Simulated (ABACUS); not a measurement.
Band-structure run of Mo

Mo (1 atom in the cell), computed with Kohn-Sham DFT of a periodic cell, HCTH407, unnamed-code NC PBE, no spin polarisation (ABACUS 3.10.1).

The structure derives from a Materials Project entry. It belongs to a series of runs on one base structure; here: bands on the converged density.

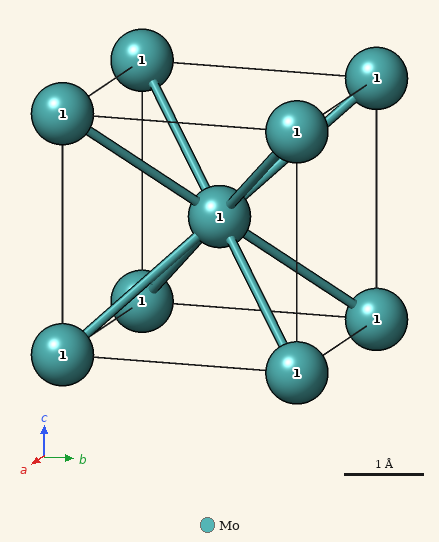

**Figure 1.** The input geometry (ball-and-stick view of the cell 2 times as large as that of the calculation, set on its symmetry axes, seen slightly off an axis; atoms are numbered from 1 in the order of the input).

### Key numbers

| quantity | value |
| --- | --- |
| outcome | converged |
| space group (tolerance 0.01 Å) | Im-3m (229) |
| electrons treated | 14 |
| Fermi energy of the self-consistent step | 20.499 eV |
| hardware | 4 threads of Intel Xeon (Sapphire Rapids), 16 GiB of memory available, shared host |
| wall time | 3.7 s (CPU time 14 s) |
| peak memory | 0.36 GiB |

### The input
```
INPUT_PARAMETERS
suffix              Mo
calculation         nscf
basis_type          pw
pseudo_dir          ./
symmetry            -1
dft_functional      GGA_XC_HCTH_407
ecutwfc             81.0
pseudo_rcut         10
nspin               1
nbands              17
ks_solver           dav
smearing_method     fd
smearing_sigma      0.00367493
scf_thr             1e-08
scf_nmax            100
mixing_type         broyden
mixing_beta         0.7
init_chg            file
pw_diag_thr         1e-07
out_band            1
kpar                4
```

### File STRU
```
ATOMIC_SPECIES
Mo 95.9500 Mo.upf

LATTICE_CONSTANT
1.8897261246

LATTICE_VECTORS
-1.5838089719 1.5838089719 1.5838089719
1.5838089719 -1.5838089719 1.5838089719
1.5838089719 1.5838089719 -1.5838089719

ATOMIC_POSITIONS
Cartesian

Mo
0.0
1
0.0000000000 0.0000000000 0.0000000000 1 1 1
```

### File KPT
```
K_POINTS
8
Line
0.00000000 0.00000000 0.00000000 10 // G
0.50000000 -0.50000000 0.50000000 10 // H
0.00000000 0.00000000 0.50000000 10 // N
0.00000000 0.00000000 0.00000000 10 // G
0.25000000 0.25000000 0.25000000 10 // P
0.50000000 -0.50000000 0.50000000 1 // H
0.25000000 0.25000000 0.25000000 10 // P
0.00000000 0.00000000 0.50000000 1 // N
```

Command:
```bash
OMP_NUM_THREADS=1 mpirun -np 4 abacus > log
```

### Output
```
ABACUS v3.10.1

               Atomic-orbital Based Ab-initio Computation at UStc

 ------------------------------------------------------------------------------------

 READING GENERAL INFORMATION
                           global_out_dir = OUT.Mo/
                           global_in_card = INPUT
                               pseudo_dir = ./
                              orbital_dir =
                                    DSIZE = 4
                                    GSIZE = 1

 READING UNITCELL INFORMATION
                                    ntype = 1
                  lattice constant (Bohr) = 1.88973
              lattice constant (Angstrom) = 1

 READING ATOM TYPE 1
                               atom label = Mo
                      L=0, number of zeta = 1
                      L=1, number of zeta = 1
                      L=2, number of zeta = 1
             number of atom for this type = 1

                        TOTAL ATOM NUMBER = 1
CARTESIAN COORDINATES ( UNIT =       1.889726124600 Bohr ).
    atom                   x                   y                   z     mag                  vx                  vy                  vz
tauc_Mo1            0.0000000000        0.0000000000        0.0000000000  0.0000        0.0000000000        0.0000000000        0.0000000000

                          Volume (Bohr^3) = 107.242
                             Volume (A^3) = 15.8916

 Lattice vectors: (Cartesian coordinate: in unit of a_0)
             -1.58381            +1.58381            +1.58381
             +1.58381            -1.58381            +1.58381
             +1.58381            +1.58381            -1.58381
 Reciprocal vectors: (Cartesian coordinate: in unit of 2 pi/a_0)
                   +0           +0.315695           +0.315695
            +0.315695                  +0           +0.315695
            +0.315695           +0.315695                  +0
 The esolver type has been set to : ksdft_pw

                PAO radial cut off (Bohr) = 10

 Read in pseudopotential file is Mo.upf
                     pseudopotential type = NC
          exchange-correlation functional = PBE
                 nonlocal core correction = 1
                        valence electrons = 14
                                     lmax = 3
                           number of zeta = 4
                     number of projectors = 7
                           L of projector = 0
                           L of projector = 0
                           L of projector = 1
                           L of projector = 1
                           L of projector = 2
                           L of projector = 2
                           L of projector = 3
 XC functional updated to : GGA_XC_HCTH_407
          exchange-correlation functional = GGA_XC_HCTH_407
     initial pseudo atomic orbital number = 10

 SETUP THE ELECTRONS NUMBER
            electron number of element Mo = 14
      total electron number of element Mo = 14
            AUTOSET number of electrons:  = 14
                           occupied bands = 7
                                   NBANDS = 17
                                   NLOCAL = 9

%%%%%%%%%%%%%%%%%%%%%%%%%%%%%%%%%%%%%%%%%%%%%%%%%%%%%%%%%%%%%%%%%%%%%%%%%%%%%%%%%%%%%%%%%%%%%%%%%%%%%%%%%%
 Warning: the number of valence electrons in pseudopotential > 6 for Mo: [Kr] 4d5 5s1
 Pseudopotentials with additional electrons can yield (more) accurate outcomes, but may be less efficient.
 If you're confident that your chosen pseudopotential is appropriate, you can safely ignore this warning.
%%%%%%%%%%%%%%%%%%%%%%%%%%%%%%%%%%%%%%%%%%%%%%%%%%%%%%%%%%%%%%%%%%%%%%%%%%%%%%%%%%%%%%%%%%%%%%%%%%%%%%%%%%

 SETUP THE PLANE WAVE BASIS
 energy cutoff for charge/potential (unit:Ry) = 324
            fft grid for charge/potential = [ 30, 30, 30 ]
                        fft grid division = [ 1, 1, 1 ]
        big fft grid for charge/potential = [ 30, 30, 30 ]
                                     nbxx = 27000
                                     nrxx = 27000

 SETUP PLANE WAVES FOR CHARGE/POTENTIAL
                    number of plane waves = 10641
                         number of sticks = 657

 PARALLEL PW FOR CHARGE/POTENTIAL
     PROC   COLUMNS(POT)             PW
        1            657          10641
 --------------- sum -------------------
        1            657          10641
                            number of |g| = 137
                                  max |g| = 29.301
                                  min |g| = 0

----------- Double Check Mixing Parameters Begin ------------
mixing_type: broyden
mixing_beta: 0.7
mixing_gg0: 1
mixing_gg0_min: 0.1
mixing_ndim: 8
----------- Double Check Mixing Parameters End ------------

 SETUP K-POINTS
                                    nspin = 1
                                   nkstot = 62
K-POINTS DIRECT COORDINATES
 KPOINTS    DIRECT_X    DIRECT_Y    DIRECT_Z  WEIGHT
       1  0.00000000  0.00000000  0.00000000  1.0000
       2  0.05000000 -0.05000000  0.05000000  1.0000
       3  0.10000000 -0.10000000  0.10000000  1.0000
       4  0.15000000 -0.15000000  0.15000000  1.0000
       5  0.20000000 -0.20000000  0.20000000  1.0000
       6  0.25000000 -0.25000000  0.25000000  1.0000
       7  0.30000000 -0.30000000  0.30000000  1.0000
       8  0.35000000 -0.35000000  0.35000000  1.0000
       9  0.40000000 -0.40000000  0.40000000  1.0000
      10  0.45000000 -0.45000000  0.45000000  1.0000
      11  0.50000000 -0.50000000  0.50000000  1.0000
      12  0.45000000 -0.45000000  0.50000000  1.0000
      13  0.40000000 -0.40000000  0.50000000  1.0000
      14  0.35000000 -0.35000000  0.50000000  1.0000
      15  0.30000000 -0.30000000  0.50000000  1.0000
      16  0.25000000 -0.25000000  0.50000000  1.0000
      17  0.20000000 -0.20000000  0.50000000  1.0000
      18  0.15000000 -0.15000000  0.50000000  1.0000
      19  0.10000000 -0.10000000  0.50000000  1.0000
      20  0.05000000 -0.05000000  0.50000000  1.0000
      21  0.00000000  0.00000000  0.50000000  1.0000
      22  0.00000000  0.00000000  0.45000000  1.0000
      23  0.00000000  0.00000000  0.40000000  1.0000
      24  0.00000000  0.00000000  0.35000000  1.0000
      25  0.00000000  0.00000000  0.30000000  1.0000
      26  0.00000000  0.00000000  0.25000000  1.0000
      27  0.00000000  0.00000000  0.20000000  1.0000
      28  0.00000000  0.00000000  0.15000000  1.0000
      29  0.00000000  0.00000000  0.10000000  1.0000
      30  0.00000000  0.00000000  0.05000000  1.0000
[... 32 further k points ...]

           k-point number in this process = 16
       minimum distributed K point number = 15

[... K-POINTS CARTESIAN COORDINATES: 16 rows ...]

[... K-POINTS DIRECT COORDINATES: 16 rows ...]

 SETUP PLANE WAVES FOR WAVE FUNCTIONS
     energy cutoff for wavefunc (unit:Ry) = 81
              fft grid for wave functions = [ 30, 30, 30 ]
                    number of plane waves = 1865
                         number of sticks = 205

 PARALLEL PW FOR WAVE FUNCTIONS
     PROC   COLUMNS(POT)             PW
        1            205           1865
 --------------- sum -------------------
        1            205           1865

 SETUP NONLOCAL PSEUDOPOTENTIALS IN PLANE WAVE BASIS
 Mo non-local projectors:
 projector 1 L=0
 projector 2 L=0
 projector 3 L=1
 projector 4 L=1
 projector 5 L=2
 projector 6 L=2
 projector 7 L=3
      TOTAL NUMBER OF NONLOCAL PROJECTORS = 25

 Init Non-Local PseudoPotential table :
 Init Non-Local-Pseudopotential done.

                                     npwx = 1337

 Make real space PAO into reciprocal space.
       max mesh points in Pseudopotential = 1001
     dq(describe PAO in reciprocal space) = 0.01
                                    max q = 1084

 number of pseudo atomic orbitals for Mo is 4
WARNING: norm of atomic wavefunction # 3 of atomic type Mo is 0.999963, renormalized
WARNING: norm of atomic wavefunction # 4 of atomic type Mo is 0.999468, renormalized

 -------------------------------------------
 NONSELF-CONSISTENT
 -------------------------------------------
                                 init_chg = file
 try to read charge from file
 Read in the charge density: OUT.Mo//Mo-CHARGE-DENSITY.restart

 PW ALGORITHM --------------- ION=   1  ELEC=   1--------------------------------
 k(1/62) Iter steps (avg)=13 threshold=1e-07
 k(2/62) Iter steps (avg)=18 threshold=1e-07
 k(3/62) Iter steps (avg)=14 threshold=1e-07
 k(4/62) Iter steps (avg)=17 threshold=1e-07
 k(5/62) Iter steps (avg)=20 threshold=1e-07
 k(6/62) Iter steps (avg)=14 threshold=1e-07
 k(7/62) Iter steps (avg)=19 threshold=1e-07
 k(8/62) Iter steps (avg)=16 threshold=1e-07
 k(9/62) Iter steps (avg)=16 threshold=1e-07
 k(10/62) Iter steps (avg)=23 threshold=1e-07
 k(11/62) Iter steps (avg)=17 threshold=1e-07
 k(12/62) Iter steps (avg)=31 threshold=1e-07
 k(13/62) Iter steps (avg)=24 threshold=1e-07
 k(14/62) Iter steps (avg)=21 threshold=1e-07
 k(15/62) Iter steps (avg)=15 threshold=1e-07
 k(16/62) Iter steps (avg)=16 threshold=1e-07
[... levels at 16 k points of this process ...]

 Density error is 0.00000000000
                          Error Threshold = 1.00000000000e-07
----------------------------------------------------------
     Energy           Rydberg                 eV
----------------------------------------------------------
 E_KohnSham     -141.2304373964      -1921.5386796238
 E_KS(sigma->0) -141.2301507938      -1921.5347801950
 E_Harris       -141.2304373964      -1921.5386796238
 E_band         -4.9423710522        -67.2444079406
 E_one_elec     -18.8896868140       -257.0073741061
 E_Hartree      18.1482750690        246.9199498102
 E_xc           -21.3274013338       -290.1741816719
 E_Ewald        -119.1610511124      -1621.2692747985
 E_entropy(-TS) -0.0005732053        -0.0077988575
 E_descf        0.0000000000         0.0000000000
 E_exx          0.0000000000         0.0000000000
 E_Fermi        1.5247813732         20.7457148797
----------------------------------------------------------

 charge density convergence is achieved
 final etot is -1921.5386796 eV
 EFERMI = 20.745714880 eV

 STATE ENERGY(eV) AND OCCUPATIONS    NSPIN == 1
 1/16 kpoint (Cartesian) = 0.0000 0.0000 0.0000 (1289 pws)
       1       -41.2260      0.0322581
       2       -14.4641      0.0322581
       3       -14.4641      0.0322581
       4       -14.4641      0.0322581
       5        13.2384      0.0322581
       6        19.2056      0.0322581
       7        19.2056      0.0322581
       8        19.2056      0.0322581
       9        21.9783    6.35004e-13
      10        21.9783    6.35002e-13
      11        35.0499        0.00000
      12        35.0499        0.00000
      13        35.0499        0.00000
      14        45.8198        0.00000
      15        45.8198        0.00000
      16        50.0129        0.00000
      17        50.0129        0.00000

 2/16 kpoint (Cartesian) = 0.0000 0.031569 0.0000 (1333 pws)
       1       -41.2147      0.0322581
       2       -14.5102      0.0322581
       3       -14.4847      0.0322581
       4       -14.4847      0.0322581
       5        13.4524      0.0322581
       6        19.1891      0.0322581
       7        19.1891      0.0322581
       8        19.2984      0.0322581
       9        21.6966    1.77672e-10
      10        22.0802    8.26487e-14
      11        35.2567        0.00000
      12        35.4050        0.00000
      13        35.4050        0.00000
      14        43.8497        0.00000
      15        46.2312        0.00000
      16        49.7914        0.00000
      17        49.7914        0.00000

 3/16 kpoint (Cartesian) = 0.0000 0.063139 0.0000 (1329 pws)
       1       -41.1821      0.0322581
       2       -14.6359      0.0322581
       3       -14.5445      0.0322581
       4       -14.5445      0.0322581
       5        14.0584      0.0322581
       6        19.1722      0.0322581
       7        19.1722      0.0322581
       8        19.5733      0.0322581
       9        20.9467    0.000569625
      10        22.3676    2.63596e-16
      11        35.7896        0.00000
      12        36.4057        0.00000
      13        36.4057        0.00000
      14        40.7669        0.00000
      15        47.4489        0.00000
      16        48.8493        0.00000
      17        48.8493        0.00000

 4/16 kpoint (Cartesian) = 0.0000 0.094708 0.0000 (1337 pws)
       1       -41.1326      0.0322581
       2       -14.8093      0.0322581
       3       -14.6386      0.0322581
       4       -14.6386      0.0322581
       5        14.9440      0.0322581
       6        19.2308      0.0322581
       7        19.2308      0.0322581
       8        19.9291      0.0322581
       9        20.0190      0.0322580
      10        22.7840    6.36626e-20
      11        36.4826        0.00000
      12        37.8301        0.00000
      13        37.8301        0.00000
      14        38.0169        0.00000
      15        47.0890        0.00000
      16        47.0890        0.00000
      17        49.4067        0.00000

 5/16 kpoint (Cartesian) = 0.0000 0.12628 0.0000 (1325 pws)
       1       -41.0722      0.0322581
       2       -14.9911      0.0322581
       3       -14.7587      0.0322581
       4       -14.7587      0.0322581
       5        15.9035      0.0322581
       6        18.8279      0.0322581
       7        19.4454      0.0322581
       8        19.4454      0.0322581
       9        20.6148      0.0300636
      10        23.2567    4.99504e-24
      11        36.0734        0.00000
      12        37.2175        0.00000
      13        39.0404        0.00000
      14        39.0404        0.00000
      15        45.5223        0.00000
      16        45.5223        0.00000
      17        50.6046        0.00000

 6/16 kpoint (Cartesian) = 0.0000 0.15785 0.0000 (1333 pws)
       1       -41.0081      0.0322581
       2       -15.1471      0.0322581
       3       -14.8935      0.0322581
       4       -14.8935      0.0322581
       5        16.6150      0.0322581
       6        17.7700      0.0322581
       7        19.8750      0.0322581
       8        19.8750      0.0322581
       9        21.3280    2.82293e-07
      10        23.8095    7.88617e-29
      11        35.2457        0.00000
      12        37.9385        0.00000
      13        38.6018        0.00000
      14        38.6018        0.00000
      15        45.8773        0.00000
      16        45.8773        0.00000
      17        48.9029        0.00000

[... levels at 10 further k points ...]

 --------------------------------------------
 !FINAL_ETOT_IS -1921.538679623779 eV
 --------------------------------------------

 Output bands in file: OUT.Mo/BANDS_1.dat
```
